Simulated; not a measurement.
Run report: C₃H₉FTi, molecular dynamics (part 1 of 2)

C₃H₉FTi, computed with RKS revPBE-d3bjatm/def2-SVP.

The geometry comes from this level: PBE0-D4/def2-TZVP.

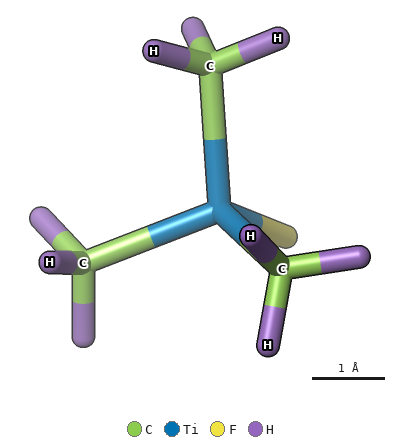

Fig. 1: The structure as given in the input (stick view, seen at a tilt). Sticks mark near contacts.

## Summary

| quantity | value |
| --- | --- |
| outcome | finished |
| mean temperature over the second half | 329 K |
| trajectory | 50 steps, 25 fs |
| ensemble | nvt_langevin |
| temperature in the input | 700 K |
| time step | 0.5 fs |
| potential energy (last step) | −29079.9591 eV |
| mean-field energy (last step) | −29079.2708 eV |
| dispersion energy (last step) | −0.6883 eV |
| SCF solution under orbital rotations (last step) | stable |
| largest force (length of the vector) (last step) | 3.533 eV/Å |
| dipole moment (last step) | 1.42 D |
| hardware | 4 threads of Arm Neoverse V1, 23 GiB of memory available, shared host |
| wall time | 1.8 min (CPU time 7 min) |
| peak memory | 0.64 GiB |

## Notes

So short a trajectory is not equilibrated. The logged temperature at the start can lie below the typed one, since it is counted over all degrees of freedom. The temperature stays far from the 700 K of the thermostat over the second half: the run isn't equilibrated.

## The input
```yaml
crystal:
  periodic: [false, false, false]
  atoms:
    - {symbol: C, position_ang: [-1.584972, 1.088356, -0.028030]}
    - {symbol: Ti, position_ang: [0.306815, 0.357022, -0.370151]}
    - {symbol: C, position_ang: [1.252000, 0.188339, 1.448905]}
    - {symbol: C, position_ang: [0.113797, -1.535298, -1.152956]}
    - {symbol: F, position_ang: [1.207451, 1.407199, -1.460133]}
    - {symbol: H, position_ang: [-2.201292, 0.301829, 0.422147]}
    - {symbol: H, position_ang: [-1.533267, 1.936249, 0.664254]}
    - {symbol: H, position_ang: [-2.054260, 1.421092, -0.959247]}
    - {symbol: H, position_ang: [1.590216, 1.164685, 1.810044]}
    - {symbol: H, position_ang: [0.557405, -0.242207, 2.179132]}
    - {symbol: H, position_ang: [2.120132, -0.473535, 1.354189]}
    - {symbol: H, position_ang: [-0.209959, -2.222583, -0.363185]}
    - {symbol: H, position_ang: [1.062802, -1.889317, -1.567746]}
    - {symbol: H, position_ang: [-0.639769, -1.531030, -1.948420]}
basis:
  gaussian: {orbitals: def2-SVP}
hamiltonian: {xc: {name: revPBE}, dispersion: d3bjatm}
md: {timestep: 0.5 fs, n_steps: 50, ensemble: nvt_langevin, temperature: 700, initial_velocities: maxwell_boltzmann, friction: 0.01, seed: 681}
```

Run as:
```bash
dft run in.yaml --threads 4 --pin off --events-out ev --progress --plain --max-ram 11315MiB
```

## What the program printed
```
Functional definition: revPBE
  name "revPBE"
  cite "Zhang & Yang, Phys. Rev. Lett. 80, 890 (1998) doi:10.1103/PhysRevLett.80.890"
  cite "Perdew, Burke & Ernzerhof, Phys. Rev. Lett. 77, 3865 (1996) doi:10.1103/PhysRevLett.77.3865"
  parameter kappa = 1.245
  parameter beta = 0.06672455060314922
  exchange = pbe_x(kappa = kappa, mu = beta*pi^2/3)
  correlation = pbe_c(beta = beta)
1524 factors; their error is unknown
mean field evaluation 1: about -29055.8037 eV, gradient 1.0e2 eV
mean field evaluation 2: about -28615.1899 eV, gradient 4.0e2 eV
mean field evaluation 4: about -29063.6611 eV, gradient 8.8e1 eV
mean field evaluation 8: about -29079.8775 eV, gradient 4.5e-1 eV
mean field evaluation 16: about -29079.8257 eV, gradient 4.5e-3 eV
mean field -29079.82569115 eV, -1068.6638831359 hartree, gradient 6.4e-5 eV, S^2 0.000000; 0 other end points of the search recorded, 0 dependent functions left out
the calculation of the forces begins
reference -29079.82581090 eV, -1068.6638875365 hartree; 29, 29 occupied and 103, 103 virtual orbitals, 1524 factors
md step     0: t =     0.00 fs  T =   650.0 K  F+E_penalty+E_count = -29080.50344161 eV  E_kin = 1.176266 eV  (31 SCF iters)
these checks for a lower state are left out or cut short: starts, cluster_reference, orbital_swaps, neighbouring_geometries, increment
1524 factors; their error is unknown
mean field -29079.78784918 eV, -1068.6624924693 hartree, gradient 1.9e-5 eV, S^2 0.000000; 0 other end points of the search recorded, 0 dependent functions left out
the calculation of the forces begins
reference -29079.78796901 eV, -1068.6624968729 hartree; 29, 29 occupied and 103, 103 virtual orbitals, 1524 factors
md step     1: t =     0.50 fs  T =   651.1 K  F+E_penalty+E_count = -29080.46642815 eV  E_kin = 1.178285 eV  (33 SCF iters, 3 dispersion substeps)
[... from here on the SCF iterations and repeated set-up lines of each step are left out, up to the last step ...]
md step     2: t =     1.00 fs  T =   615.4 K  F+E_penalty+E_count = -29080.38740780 eV  E_kin = 1.113562 eV  (34 SCF iters, 3 dispersion substeps)
md step     3: t =     1.50 fs  T =   574.0 K  F+E_penalty+E_count = -29080.28969100 eV  E_kin = 1.038789 eV  (34 SCF iters, 3 dispersion substeps)
md step     4: t =     2.00 fs  T =   497.9 K  F+E_penalty+E_count = -29080.20415981 eV  E_kin = 0.901103 eV  (34 SCF iters, 3 dispersion substeps)
md step     5: t =     2.50 fs  T =   451.6 K  F+E_penalty+E_count = -29080.15392895 eV  E_kin = 0.817160 eV  (34 SCF iters, 3 dispersion substeps)
md step     6: t =     3.00 fs  T =   430.3 K  F+E_penalty+E_count = -29080.14084802 eV  E_kin = 0.778674 eV  (34 SCF iters, 3 dispersion substeps)
md step     7: t =     3.50 fs  T =   458.5 K  F+E_penalty+E_count = -29080.15072567 eV  E_kin = 0.829779 eV  (34 SCF iters, 3 dispersion substeps)
md step     8: t =     4.00 fs  T =   461.8 K  F+E_penalty+E_count = -29080.16635770 eV  E_kin = 0.835692 eV  (34 SCF iters, 3 dispersion substeps)
md step     9: t =     4.50 fs  T =   435.9 K  F+E_penalty+E_count = -29080.17071555 eV  E_kin = 0.788824 eV  (34 SCF iters, 3 dispersion substeps)
md step    10: t =     5.00 fs  T =   431.0 K  F+E_penalty+E_count = -29080.15608640 eV  E_kin = 0.779878 eV  (33 SCF iters, 3 dispersion substeps)
md step    11: t =     5.50 fs  T =   428.7 K  F+E_penalty+E_count = -29080.12372312 eV  E_kin = 0.775702 eV  (33 SCF iters, 3 dispersion substeps)
md step    12: t =     6.00 fs  T =   430.0 K  F+E_penalty+E_count = -29080.07807543 eV  E_kin = 0.778147 eV  (34 SCF iters, 3 dispersion substeps)
md step    13: t =     6.50 fs  T =   393.3 K  F+E_penalty+E_count = -29080.02797644 eV  E_kin = 0.711665 eV  (34 SCF iters, 3 dispersion substeps)
md step    14: t =     7.00 fs  T =   375.5 K  F+E_penalty+E_count = -29079.97925691 eV  E_kin = 0.679551 eV  (34 SCF iters, 3 dispersion substeps)
md step    15: t =     7.50 fs  T =   357.8 K  F+E_penalty+E_count = -29079.93307810 eV  E_kin = 0.647401 eV  (34 SCF iters, 3 dispersion substeps)
md step    16: t =     8.00 fs  T =   331.4 K  F+E_penalty+E_count = -29079.90062349 eV  E_kin = 0.599727 eV  (34 SCF iters, 3 dispersion substeps)
md step    17: t =     8.50 fs  T =   329.7 K  F+E_penalty+E_count = -29079.89811485 eV  E_kin = 0.596548 eV  (34 SCF iters, 3 dispersion substeps)
md step    18: t =     9.00 fs  T =   328.2 K  F+E_penalty+E_count = -29079.92591298 eV  E_kin = 0.593950 eV  (35 SCF iters, 3 dispersion substeps)
md step    19: t =     9.50 fs  T =   319.6 K  F+E_penalty+E_count = -29079.97392515 eV  E_kin = 0.578413 eV  (34 SCF iters, 3 dispersion substeps)
md step    20: t =    10.00 fs  T =   355.8 K  F+E_penalty+E_count = -29080.03386867 eV  E_kin = 0.643891 eV  (34 SCF iters, 3 dispersion substeps)
md step    21: t =    10.50 fs  T =   372.6 K  F+E_penalty+E_count = -29080.08245783 eV  E_kin = 0.674200 eV  (34 SCF iters, 3 dispersion substeps)
md step    22: t =    11.00 fs  T =   371.8 K  F+E_penalty+E_count = -29080.09597939 eV  E_kin = 0.672854 eV  (34 SCF iters, 3 dispersion substeps)
md step    23: t =    11.50 fs  T =   349.8 K  F+E_penalty+E_count = -29080.06752586 eV  E_kin = 0.632926 eV  (34 SCF iters, 3 dispersion substeps)
md step    24: t =    12.00 fs  T =   323.6 K  F+E_penalty+E_count = -29080.00947489 eV  E_kin = 0.585533 eV  (34 SCF iters, 3 dispersion substeps)
md step    25: t =    12.50 fs  T =   285.3 K  F+E_penalty+E_count = -29079.93845102 eV  E_kin = 0.516221 eV  (34 SCF iters, 3 dispersion substeps)
md step    26: t =    13.00 fs  T =   256.1 K  F+E_penalty+E_count = -29079.86826509 eV  E_kin = 0.463536 eV  (34 SCF iters, 3 dispersion substeps)
md step    27: t =    13.50 fs  T =   233.7 K  F+E_penalty+E_count = -29079.82759078 eV  E_kin = 0.422857 eV  (35 SCF iters, 3 dispersion substeps)
md step    28: t =    14.00 fs  T =   230.2 K  F+E_penalty+E_count = -29079.82265005 eV  E_kin = 0.416514 eV  (35 SCF iters, 3 dispersion substeps)
md step    29: t =    14.50 fs  T =   236.7 K  F+E_penalty+E_count = -29079.83729099 eV  E_kin = 0.428267 eV  (35 SCF iters, 3 dispersion substeps)
md step    30: t =    15.00 fs  T =   261.0 K  F+E_penalty+E_count = -29079.86309528 eV  E_kin = 0.472296 eV  (34 SCF iters, 3 dispersion substeps)
md step    31: t =    15.50 fs  T =   309.3 K  F+E_penalty+E_count = -29079.88605024 eV  E_kin = 0.559637 eV  (33 SCF iters, 3 dispersion substeps)
md step    32: t =    16.00 fs  T =   303.0 K  F+E_penalty+E_count = -29079.88874919 eV  E_kin = 0.548363 eV  (34 SCF iters, 3 dispersion substeps)
md step    33: t =    16.50 fs  T =   297.9 K  F+E_penalty+E_count = -29079.87330412 eV  E_kin = 0.539018 eV  (35 SCF iters, 3 dispersion substeps)
md step    34: t =    17.00 fs  T =   328.2 K  F+E_penalty+E_count = -29079.84666232 eV  E_kin = 0.593920 eV  (34 SCF iters, 3 dispersion substeps)
md step    35: t =    17.50 fs  T =   294.4 K  F+E_penalty+E_count = -29079.80859252 eV  E_kin = 0.532714 eV  (34 SCF iters, 3 dispersion substeps)
md step    36: t =    18.00 fs  T =   283.4 K  F+E_penalty+E_count = -29079.76252367 eV  E_kin = 0.512920 eV  (34 SCF iters, 3 dispersion substeps)
md step    37: t =    18.50 fs  T =   270.8 K  F+E_penalty+E_count = -29079.71172309 eV  E_kin = 0.490047 eV  (35 SCF iters, 3 dispersion substeps)
md step    38: t =    19.00 fs  T =   243.2 K  F+E_penalty+E_count = -29079.66619789 eV  E_kin = 0.440037 eV  (35 SCF iters, 3 dispersion substeps)
md step    39: t =    19.50 fs  T =   234.4 K  F+E_penalty+E_count = -29079.64291735 eV  E_kin = 0.424155 eV  (35 SCF iters, 3 dispersion substeps)
md step    40: t =    20.00 fs  T =   251.4 K  F+E_penalty+E_count = -29079.66008268 eV  E_kin = 0.454974 eV  (35 SCF iters, 3 dispersion substeps)
md step    41: t =    20.50 fs  T =   280.1 K  F+E_penalty+E_count = -29079.71993714 eV  E_kin = 0.506802 eV  (35 SCF iters, 3 dispersion substeps)
md step    42: t =    21.00 fs  T =   352.5 K  F+E_penalty+E_count = -29079.81234399 eV  E_kin = 0.637968 eV  (34 SCF iters, 3 dispersion substeps)
md step    43: t =    21.50 fs  T =   390.1 K  F+E_penalty+E_count = -29079.91738514 eV  E_kin = 0.705883 eV  (33 SCF iters, 3 dispersion substeps)
md step    44: t =    22.00 fs  T =   413.8 K  F+E_penalty+E_count = -29080.00597107 eV  E_kin = 0.748842 eV  (34 SCF iters, 3 dispersion substeps)
md step    45: t =    22.50 fs  T =   475.1 K  F+E_penalty+E_count = -29080.06060650 eV  E_kin = 0.859699 eV  (34 SCF iters, 3 dispersion substeps)
md step    46: t =    23.00 fs  T =   492.2 K  F+E_penalty+E_count = -29080.07196558 eV  E_kin = 0.890744 eV  (34 SCF iters, 3 dispersion substeps)
md step    47: t =    23.50 fs  T =   500.6 K  F+E_penalty+E_count = -29080.04773925 eV  E_kin = 0.905910 eV  (33 SCF iters, 3 dispersion substeps)
md step    48: t =    24.00 fs  T =   466.8 K  F+E_penalty+E_count = -29080.01185098 eV  E_kin = 0.844829 eV  (34 SCF iters, 3 dispersion substeps)
md step    49: t =    24.50 fs  T =   459.0 K  F+E_penalty+E_count = -29079.98051022 eV  E_kin = 0.830690 eV  (33 SCF iters, 3 dispersion substeps)
these checks for a lower state are left out or cut short: starts, cluster_reference, orbital_swaps, neighbouring_geometries, increment
1524 factors; their error is unknown
mean field evaluation 416: about -29079.2707 eV, gradient 5.8e-5 eV
mean field -29079.27067450 eV, -1068.6434866502 hartree, gradient 1.8e-5 eV, S^2 0.000000; 0 other end points of the search recorded, 0 dependent functions left out
the calculation of the forces begins
reference -29079.27079244 eV, -1068.6434909845 hartree; 29, 29 occupied and 103, 103 virtual orbitals, 1524 factors
1524 factors; their error is unknown
mean field -29079.27067450 eV, -1068.6434866502 hartree, gradient 1.8e-5 eV, S^2 0.000000; 1 other end points of the search recorded, 0 dependent functions left out
the calculation of the forces begins
reference -29079.27079244 eV, -1068.6434909845 hartree; 29, 29 occupied and 103, 103 virtual orbitals, 1524 factors
md step    50: t =    25.00 fs  T =   415.9 K  F+E_penalty+E_count = -29079.95897518 eV  E_kin = 0.752618 eV  (33 SCF iters, 3 dispersion substeps)
```

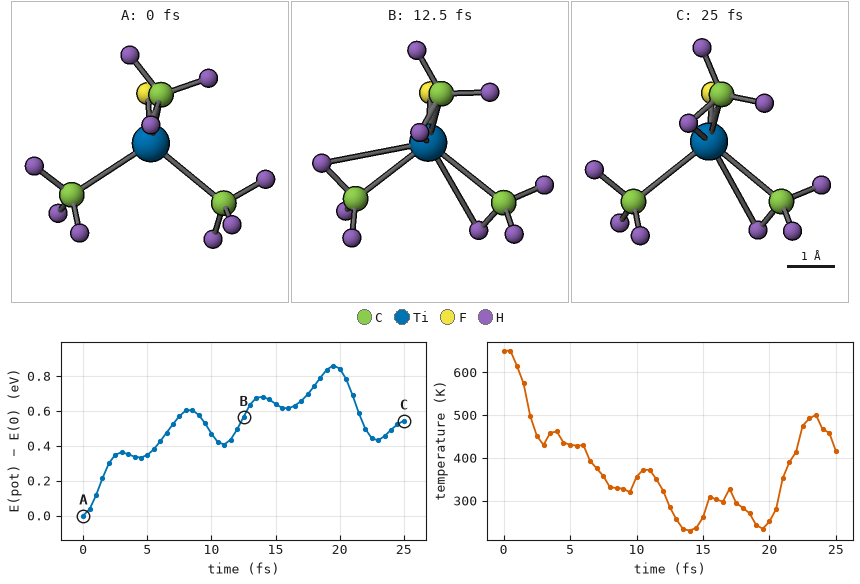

Fig. 2: Frames of the molecular dynamics (ball-and-stick, seen at a tilt) above the curves, on which the letters mark them. The trajectory kept here has 51 frames over 25 fs. The temperature starts at 650 K, ranges from 230 to 651 K and averages 329 K over the second half. The potential energy ends 0.544 eV above its first value. After an unweighted best fit of the last frame on the first, the root-mean-square displacement is 0.30 Å, and H12 has moved furthest (0.66 Å).

```
Total energy: -29079.95909312 eV, -1068.6687855680 hartree
Atom 0 at    -1.567370     1.033519    -0.047691 Å, force     0.303597    -0.714089     0.476344 eV/Å
Atom 1 at     0.319823     0.305328    -0.376893 Å, force    -0.401754     0.747077    -0.270648 eV/Å
Atom 2 at     1.083847     0.149600     1.578026 Å, force     2.696217     1.914621    -1.244884 eV/Å
Atom 3 at     0.108363    -1.510070    -1.192015 Å, force    -0.719634    -0.326024    -2.073454 eV/Å
Atom 4 at     1.102768     1.429272    -1.491255 Å, force     0.172413     0.020062     0.238724 eV/Å
Atom 5 at    -2.288452     0.392131     0.492228 Å, force    -0.047978    -0.161171    -0.110709 eV/Å
Atom 6 at    -1.221858     1.791581     0.651461 Å, force     0.289534     0.723837     0.876795 eV/Å
Atom 7 at    -2.014311     1.595752    -0.845161 Å, force    -0.623984     0.347127    -1.128870 eV/Å
Atom 8 at     1.399187     1.202614     2.002125 Å, force    -0.515485    -1.613377    -0.571379 eV/Å
Atom 9 at     0.432191    -0.359405     2.232707 Å, force    -1.292465    -0.891850     1.339274 eV/Å
Atom 10 at     2.034425    -0.476126     1.440222 Å, force    -0.643578     0.505944     0.272227 eV/Å
Atom 11 at     0.322108    -1.909963    -0.246575 Å, force     0.495278    -1.233275     2.709926 eV/Å
Atom 12 at     0.879023    -1.991425    -1.833899 Å, force    -0.215464     0.307181    -0.328484 eV/Å
Atom 13 at    -0.931057    -1.886620    -1.413794 Å, force     0.503300     0.373935    -0.184862 eV/Å
Dipole moment:    -0.074104    -0.214441     0.189245 e Å
```

## Trajectory as extended XYZ (Å, eV, eV/Å), 15 of the 51 frames kept, from step=0 to step=50
```
14
Properties=species:S:1:pos:R:3:forces:R:3 step=0 time_fs=0.0 energy=-29080.50344 temperature=650.0
C    -1.5850    1.0884   -0.0280    0.2381  -0.0681  -0.0659
Ti    0.3068    0.3570   -0.3702    0.0704   0.0819  -0.0873
C     1.2520    0.1883    1.4489   -0.0978   0.0461  -0.2339
C     0.1138   -1.5353   -1.1530    0.0469   0.2440   0.0739
F     1.2075    1.4072   -1.4601    0.0205   0.0240  -0.0246
H    -2.2013    0.3018    0.4221   -0.2744  -0.4251   0.2237
H    -1.5333    1.9362    0.6643    0.0549   0.4273   0.3520
H    -2.0543    1.4211   -0.9592   -0.2257   0.1666  -0.4875
H     1.5902    1.1647    1.8100    0.1680   0.5103   0.1706
H     0.5574   -0.2422    2.1791   -0.3834  -0.2183   0.3360
H     2.1201   -0.4735    1.3542    0.4358  -0.3400  -0.0764
H    -0.2100   -2.2226   -0.3632   -0.1628  -0.3130   0.4304
H     1.0628   -1.8893   -1.5677    0.4974  -0.1666  -0.2098
H    -0.6398   -1.5310   -1.9484   -0.3880   0.0309  -0.4012
```
